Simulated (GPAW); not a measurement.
# ZrC: crystal structure

ZrC, cubic, space group Fm3̄m (No. 225); a = 4.703 Å. Cell and atoms were relaxed with PBE in GPAW.

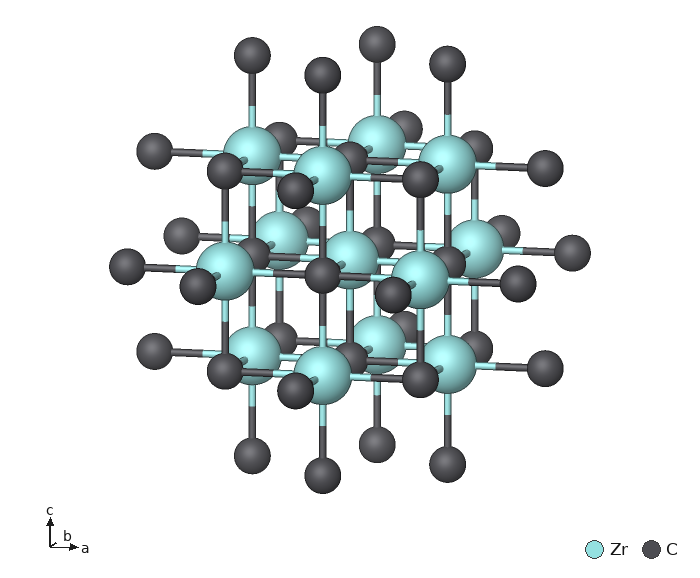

Atoms beyond the cell are drawn where they complete the neighbours of those inside.

Around each Zr lie six C, at the corners of a regular octahedron, 2.35 Å away. The ZrC₆ octahedra share edges and corners with one another. Each C is bound to six Zr. Taken together, the bonds run through the whole crystal in three dimensions.

The conventional cell holds 4 formula units in 104.0 Å³, which makes a density of 6.59 g/cm³.

Cost of the run (GPAW, relaxation, PBE, ZrC, 2 atoms, k-mesh 12×12×12, cutoff 700 eV): 17 s of wall time on 4 MPI ranks of Arm Neoverse V2, shared host.
